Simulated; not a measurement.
# Single-point calculation of Co

- system: Co (4 atoms in the cell)
- method: DFT PBE, scalar-relativistic, plane waves, PAW, spin-polarised

The structure was made by swapping elements on the sites of another compound; it need not be a known phase. It belongs to a series of runs on one base structure; here: Cu -> Co on all its sites, cell and atoms relaxed. Figures and captions count atoms from 1; the log counts them from 0 in places.

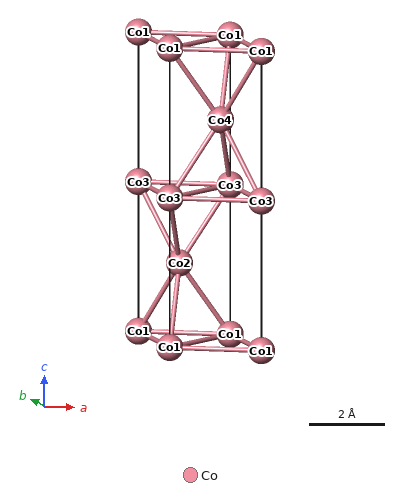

Fig. 1: The structure (ball-and-stick view of the cell of the calculation, seen slightly off an axis; atoms are numbered from 1 in the order of the input). Near neighbours in the crystal (not all of them lie inside the picture): Co has 12 Co at 2.49 Å.

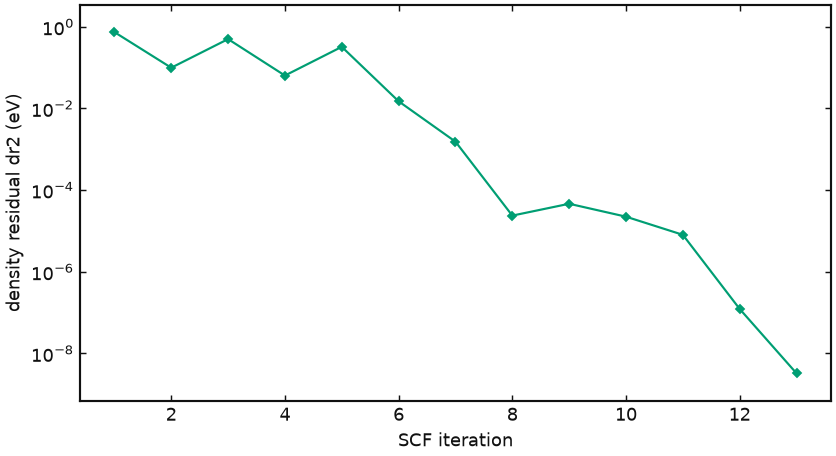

Fig. 2: Convergence of the self-consistent field: density residual dr2 against the SCF iteration. The residual falls unevenly and jumps up by a factor of two or more 2 times on the way down.

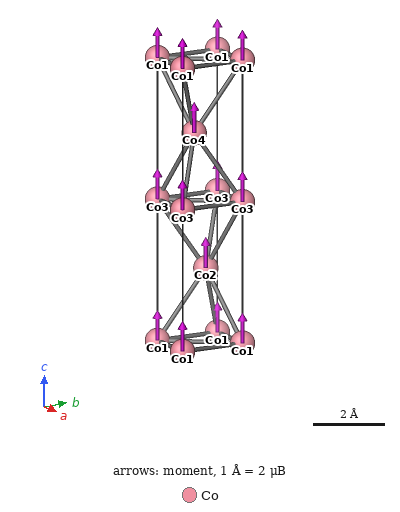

Fig. 3: Magnetic moments of the sites as pink arrows (ball-and-stick view of the cell of the calculation, seen slightly off an axis; atoms are numbered from 1 in the order of the input); small moments hardly show. The run is collinear, so the axis drawn is arbitrary. Site moments: Co2, Co4 (1.79 μB); Co1, Co3 (1.77 μB). They are counted near the atoms and needn't add up to the moment of the cell.

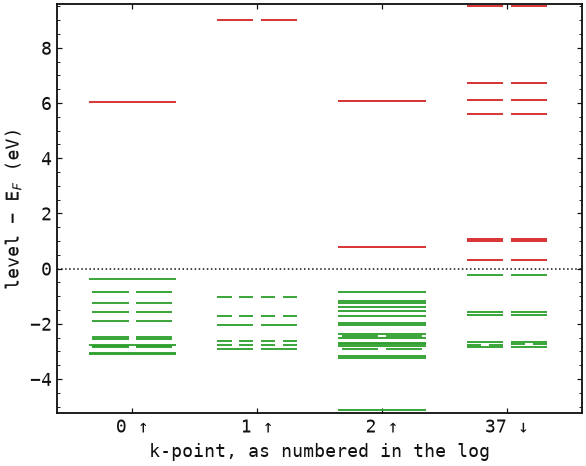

Fig. 4: Kohn–Sham levels near the Fermi level (dotted) at the few k-points that the log prints; levels within 0.02 eV of each other stand side by side. The system is metallic on the full mesh.

These pictures come from the run below.

Input file:
```yaml
crystal:
  lattice:
    - [2.4882538797, 0.0, 0.0]
    - [-1.2441269399, 2.1548910709, 0.0]
    - [0.0, 0.0, 8.1291580259]
  atoms:
    - { symbol: Co, position: [0.0, 0.0, 0.0], spin: 3.0 }
    - { symbol: Co, position: [0.3333333333, 0.6666666667, 0.25], spin: 3.0 }
    - { symbol: Co, position: [0.0, 0.0, 0.5], spin: 3.0 }
    - { symbol: Co, position: [0.6666666667, 0.3333333333, 0.75], spin: 3.0 }
basis:
  ecutwfc: 420
kpoints:
  mp_grid: { grid: [12, 12, 2] }
hamiltonian:
  xc: pbe
scf:
  occupations: { method: gaussian, width: 0.1 }
  lower_state_search: "off"
output:
  forces: true
  stress: true
  eigenvalues: true
  populations: true
magnetization:
  spin_polarized: true
```

Launch command:
```bash
dft run input.yaml --threads 1 --pin off --max-ram 2560MiB --backend cpu --events-out ev --progress --plain --runs-dir out
```

Output:
```
Engine: dft, aarch64-unknown-linux-gnu
Pseudopotentials: kind: paw
Pseudopotential: Co, paw, valence charge 17, recommended cutoff 420 eV (normal), Co.paw
Functional definition: PBE
  parameter kappa = 0.804
  parameter beta = 0.06672455060314922
  exchange = pbe_x(kappa = kappa, mu = beta*pi^2/3)
  correlation = pbe_c(beta = beta)
Crystal: 4 atoms, lattice volume = 43.588 Å³
Basis set: ecut = 420 eV, 825 PW (Γ), exchange–correlation on 36×36×120 points (8 copies of the dense FFT grid, shifted against one another)
Bands: 48, of which v1, the nominal top of the filled ones, is band 34 counted from 1 (33 counted from 0)
Symmetry: 24 space group operations
Space group: P63/mmc (ITA 194), of the structure as read, at distance tolerance 3.5e-5 Å
Magnetic group: BNS 194.263 (UNI 1493), of the structure as read, at distance tolerance 3.5e-5 Å
k-points: 38 of 288
Non-local potential: Co, projectors of the file, l = 0: 3, l = 1: 2, l = 2: 3, l = 3: 1
PAW form: soft (Blöchl's): semilocal exchange-correlation on the pseudo side does not see the compensation charge
PAW one-centre angular grid: Co, 590 points (default); XC on 64 Gauss nodes
Initial density: superposition of atomic densities (chi_scale 0.1, normalization cell)
Starting moments: Σ|m| = 12 μB on 4 of 4 sites
Initial wavefunctions: pseudopotential atomic-orbital guess
Functional: x = pbe(κ = 0.804, μ = 0.2195149727645171), c = pbe(β = 0.06672455060314922)
iter 1 solved again at ethr=1.09e-3 eV; its pass at ethr=3.10e-3 eV (dr2=7.38e-1 eV) is discarded
SCF iter   1: F=—  HF=-20503.659789 eV  |F-HF|=—  |Δ(HF+E_count)|=         —  Δρ=1.29e-1 (↑1.29e-1 ↓8.27e-2)  dr2=7.43e-1  dr2_m=4.41e0  M=7.566 μB ∫|m|=7.970 μB  β_m=0.30  ethr=1.09e-3  ⟨swp⟩=1.4  Hψ=16860  notcnv=0
Mixer restart at iter 1: flushing history
preconditioner: auto → Kerker (q_TF=auto, 2.938 Å⁻¹)  [metal: Δε(μ)=0.030 eV  Ē_g=10.986 eV  σ=0.100 eV  W_gap=0.17  n_scr=12 (ndim 8)  ℏωp=33.7 eV  f_vac=0.000  D(μ)=2.61/eV (n_scr^D=26)]
spin=Collinear: Kerker preconditioning applied to the charge; magnetization (m = ρ↑ − ρ↓) channel mixes plain (no charge-response kernel on spin).
spin-set hold released at iteration 1 (the charge has settled, or the pull on large starting moments outlasts its swing): the magnetisation degrees of freedom join the quasi-Newton model from the next iteration; the mixer history was flushed
SCF iter   2: F=—  HF=-20504.008804 eV  |F-HF|=—  |Δ(HF+E_count)|=   3.49e-1  Δρ=8.91e-2 (↑8.91e-2 ↓7.47e-2)  dr2=9.96e-2  dr2_m=2.66e0  M=7.275 μB ∫|m|=7.769 μB  β_m=0.65  ethr=1.09e-3  ⟨swp⟩=2.0  Hψ=4665  notcnv=0
SCF iter   3: F=—  HF=-20504.768861 eV  |F-HF|=—  |Δ(HF+E_count)|=   7.60e-1  Δρ=2.89e-2 (↑2.89e-2 ↓2.08e-2)  dr2=5.01e-1  dr2_m=7.97e-3  M=6.864 μB ∫|m|=7.472 μB  β_m=0.55  ethr=1.46e-4  ⟨swp⟩=2.3  Hψ=7455  notcnv=0  defer=175
SCF iter   4: F=—  HF=-20504.594891 eV  |F-HF|=—  |Δ(HF+E_count)|=   1.74e-1  Δρ=9.04e-3 (↑8.03e-3 ↓9.04e-3)  dr2=6.41e-2  dr2_m=8.15e-3  M=6.806 μB ∫|m|=7.425 μB  β_m=0.61  ethr=1.46e-4  ⟨swp⟩=2.1  Hψ=7038  notcnv=0  defer=350
SCF iter   5: F=—  HF=-20504.603855 eV  |F-HF|=—  |Δ(HF+E_count)|=   8.96e-3  Δρ=2.39e-2 (↑6.39e-3 ↓2.39e-2)  dr2=3.24e-1  dr2_m=3.58e-2  M=6.818 μB ∫|m|=7.429 μB  β_m=0.42  ethr=9.43e-5  ⟨swp⟩=2.2  Hψ=4757  notcnv=0  defer=377  recentre
SCF iter   6: F=—  HF=-20504.592337 eV  |F-HF|=—  |Δ(HF+E_count)|=   1.15e-2  Δρ=4.61e-3 (↑2.93e-3 ↓4.61e-3)  dr2=1.50e-2  dr2_m=1.09e-3  M=6.825 μB ∫|m|=7.435 μB  β_m=0.71  ethr=9.43e-5  ⟨swp⟩=2.1  Hψ=4125  notcnv=0  defer=377
SCF iter   7: F=—  HF=-20504.591058 eV  |F-HF|=—  |Δ(HF+E_count)|=   1.28e-3  Δρ=1.66e-3 (↑5.01e-4 ↓1.66e-3)  dr2=1.54e-3  dr2_m=1.68e-4  M=6.830 μB ∫|m|=7.433 μB  β_m=0.79  ethr=2.20e-5  ⟨swp⟩=1.1  Hψ=3296  notcnv=0  defer=377
SCF iter   8: F=—  HF=-20504.591011 eV  |F-HF|=—  |Δ(HF+E_count)|=   4.74e-5  Δρ=1.67e-4 (↑1.64e-4 ↓1.67e-4)  dr2=2.38e-5  dr2_m=1.89e-6  M=6.831 μB ∫|m|=7.431 μB  β_m=0.89  ethr=2.26e-6  ⟨swp⟩=1.1  Hψ=3252  notcnv=0  defer=377
SCF iter   9: F=—  HF=-20504.590998 eV  |F-HF|=—  |Δ(HF+E_count)|=   1.28e-5  Δρ=2.64e-4 (↑8.51e-5 ↓2.64e-4)  dr2=4.64e-5  dr2_m=3.43e-6  M=6.831 μB ∫|m|=7.431 μB  β_m=0.89  ethr=3.50e-8  ⟨swp⟩=2.1  Hψ=4400  notcnv=0  defer=377
SCF iter  10: F=—  HF=-20504.590997 eV  |F-HF|=—  |Δ(HF+E_count)|=   9.12e-7  Δρ=2.05e-4 (↑3.46e-5 ↓2.05e-4)  dr2=2.24e-5  dr2_m=3.01e-6  M=6.831 μB ∫|m|=7.430 μB  β_m=0.95  ethr=3.50e-8  ⟨swp⟩=1.1  Hψ=3228  notcnv=0  defer=377
SCF iter  11: F=—  HF=-20504.590997 eV  |F-HF|=—  |Δ(HF+E_count)|=   4.44e-7  Δρ=1.22e-4 (↑2.44e-5 ↓1.22e-4)  dr2=8.06e-6  dr2_m=9.67e-7  M=6.831 μB ∫|m|=7.430 μB  β_m=0.63  ethr=3.30e-8  ⟨swp⟩=1.0  Hψ=3222  notcnv=0  defer=377
SCF iter  12: F=—  HF=-20504.590997 eV  |F-HF|=—  |Δ(HF+E_count)|=   2.99e-7  Δρ=1.62e-5 (↑2.47e-6 ↓1.62e-5)  dr2=1.23e-7  dr2_m=2.08e-8  M=6.831 μB ∫|m|=7.430 μB  β_m=0.69  ethr=1.19e-8  ⟨swp⟩=1.0  Hψ=3222  notcnv=0  defer=377
SCF iter  13: F=-20504.590997 eV  HF=-20504.590997 eV  |F-HF|=3.22e-9  |Δ(HF+E_count)|=   4.02e-9  Δρ=2.11e-6 (↑2.11e-6 ↓1.91e-6)  dr2=3.26e-9  dr2_m=2.73e-10  M=6.831 μB ∫|m|=7.430 μB  ethr=1.47e-10  ⟨swp⟩=7.1  Hψ=13351  notcnv=0
SCF 1 converged in 13 iterations: F = -20504.590997 eV  dr2 = 3.26e-9
  greatest PAW one-centre occupation: 1.001 electrons in one spin orbital (limit 2), on the Co atom at site 2 (counted from 0), in its partial waves of l = 1
SCF converged after 13 iterations
Magnetization: 6.8310 μB (37.4155 up, 30.5845 down)
Absolute magnetization: 7.4320 μB (∫|ρ↑−ρ↓|, with the PAW one-centre terms)
Spin contamination: 0.1084 ħ² per cell (⟨S²⟩ above its minimum at these occupations)
Per-site moments (μB) at R_I (Å): [(1.7680343465935633, 1.0264047253797297), (1.7853796152341694, 1.0264047253797297), (1.7680343465935628, 1.0264047253797297), (1.7853796152341692, 1.0264047253797297)]
Free energy (F): -20504.590997 eV
Harris-Foulkes:  -20504.590997 eV  (|F-HF|=3.22e-9)
Internal energy: -20504.572688 eV  (E = F + TS)
E sigma→0 (E₀):  -20504.581842 eV
Entropy (-TS):   -0.018309 eV (-4.577 meV/atom)
Fermi energy:    18.667709 eV
--- Per-component energies (eV) ---
  E_band       = -982.796937
  E_kinetic    = 1813.718418
  E_local      = -11352.259631  (includes V_loc(G=0)·N_el)
  E_nonlocal   = 1816.375103
  E_hartree    = 4756.759781
  E_xc         = -635.928505
  E_vxc        = -820.614078  (∫ρ·V_xc dr)
  E_paw        = -6060.420248  (= ΣΔE_a)
  E_vpaw       = -1953.529149  (= ΣTr[D̂ρ^β])
  E_aug_tail   = 0.000332  (compensation charges beyond the density's cutoff)
  E_ewald      = -10842.817938
  E_smearing   = -0.018309  (= −TS)
  E_closure    = -0.000000  (closes the sum)
  Σ components = -20504.590997   (vs F -20504.590997, Δ=0.00e0)
--- Forces (eV/Å), atoms counted from 1 ---
  atom   1  Co    -0.00000000     0.00000000     0.00000000
  atom   2  Co    -0.00000000     0.00000000     0.00000000
  atom   3  Co    -0.00000000     0.00000000     0.00000000
  atom   4  Co     0.00000000     0.00000000    -0.00000000
  max |Σ_I F_I| component: 6.94e-18 eV/Å
--- Stress (GPa, compression-positive) ---
        2.021309      -0.000000       0.000000
       -0.000000       2.021309      -0.000000
        0.000000      -0.000000      -0.757502
  P = ⅓ Tr σ = 1.0950 GPa (10.950 kbar)
--- Band table (eV; the first three rows and the last of 76) ---
  k-point 0 ↑: bands = ["-77.5359", "-77.5234", "-77.4788", "-77.4661", "-40.9339", "-40.8174", "-40.7233", "-40.6369", "-40.6369", "-40.6216", "-40.6216", "-40.6048", "-40.6048", "-40.6045", "-40.5893", "-40.5893", "9.5822", "11.7838", "11.8064", "13.4022", "15.5800", "15.6107", "15.8317", "15.8317", "15.8706", "15.8706", "15.9037", "16.1190", "16.1190", "16.1918", "16.1918", "16.7787", "16.7787", "17.0924", "17.0924", "17.4216", "17.4216", "17.8025", "17.8025", "18.2917", "24.6889", "33.1501", "33.1515", "40.2232", "40.8149", "41.7126", "42.9796", "42.9796"]
  k-point 1 ↑: bands = ["-77.5303", "-77.5303", "-77.4717", "-77.4717", "-40.8909", "-40.8909", "-40.6487", "-40.6487", "-40.6310", "-40.6310", "-40.6310", "-40.6310", "-40.5953", "-40.5953", "-40.5953", "-40.5953", "10.1920", "10.1920", "13.1714", "13.1714", "15.7546", "15.7546", "15.9155", "15.9155", "15.9155", "15.9155", "16.0561", "16.0561", "16.0561", "16.0561", "16.6156", "16.6156", "16.9482", "16.9482", "16.9482", "16.9482", "17.6342", "17.6342", "17.6342", "17.6342", "27.6691", "27.6691", "39.1397", "39.1397", "40.5575", "40.5575", "42.5887", "42.5887"]
  k-point 2 ↑: bands = ["-77.5330", "-77.5210", "-77.4764", "-77.4644", "-40.9272", "-40.8179", "-40.7270", "-40.6527", "-40.6420", "-40.6322", "-40.6255", "-40.6185", "-40.6087", "-40.6069", "-40.6058", "-40.5922", "9.8267", "11.9932", "12.0156", "13.5559", "15.4284", "15.5138", "15.7528", "15.7641", "15.8614", "15.9337", "15.9552", "16.1424", "16.2238", "16.2270", "16.2918", "16.6195", "16.6872", "16.9422", "17.1251", "17.2901", "17.4097", "17.5093", "17.8171", "19.4383", "24.7294", "33.3190", "33.3229", "38.5431", "39.7887", "39.8580", "40.8167", "41.5339"]
  k-point 37 ↓: bands = ["-75.3047", "-75.3047", "-75.2838", "-75.2838", "-38.7397", "-38.7397", "-38.7203", "-38.7203", "-38.6738", "-38.6738", "-38.6715", "-38.6715", "-38.5760", "-38.5760", "-38.5551", "-38.5551", "15.8292", "15.8292", "15.9118", "15.9118", "15.9194", "15.9194", "16.0137", "16.0137", "17.0018", "17.0018", "17.0929", "17.0929", "18.4256", "18.4256", "18.9631", "18.9631", "19.6562", "19.6562", "19.7419", "19.7419", "24.2735", "24.2735", "24.7821", "24.7821", "25.3984", "25.3984", "28.1931", "28.1931", "29.9193", "29.9193", "30.7536", "30.7536"]
--- Löwdin populations: 4 sites ---
  site symbol       q [e]    m [muB]
     0     Co     16.7813     1.7657
     1     Co     16.7754     1.7781
     2     Co     16.7813     1.7657
     3     Co     16.7754     1.7781
  spilling = 0.013039 (of n_electrons = 68.000000)
```

File populations.tsv:
```
# site	symbol	l	j	q_up	q_dn
# orbitals = lowdin
# n_electrons = 68.000000
# spilling = 0.013039
0	Co	0_3S	-	0.993715	0.993979
0	Co	0_4S	-	0.473080	0.496192
0	Co	1_3P	-	2.998889	2.998707
0	Co	2_3D	-	4.807813	3.018911
1	Co	0_3S	-	0.993706	0.993998
1	Co	0_4S	-	0.472097	0.498197
1	Co	1_3P	-	2.998896	2.998712
1	Co	2_3D	-	4.812033	3.007737
2	Co	0_3S	-	0.993715	0.993979
2	Co	0_4S	-	0.473080	0.496192
2	Co	1_3P	-	2.998889	2.998707
2	Co	2_3D	-	4.807813	3.018911
3	Co	0_3S	-	0.993706	0.993998
3	Co	0_4S	-	0.472097	0.498197
3	Co	1_3P	-	2.998896	2.998712
3	Co	2_3D	-	4.812033	3.007737
```

Key numbers:

```tsv
quantity	value
outcome	converged
space group (tolerance 0.01 Å)	P6₃/mmc (194)
electrons treated	68
free energy	−20504.5910 eV
Fermi energy	18.668 eV
gap on the k-point mesh	none (metallic)
net moment of the cell	6.83 μB
integrated absolute moment	7.43 μB
pressure	1.10 GPa
largest force (length of the vector)	under 0.001 eV/Å
hardware	1 thread of Arm Neoverse V2, 24 GiB of memory available, shared host
wall time	11 s
peak memory	0.38 GiB
```
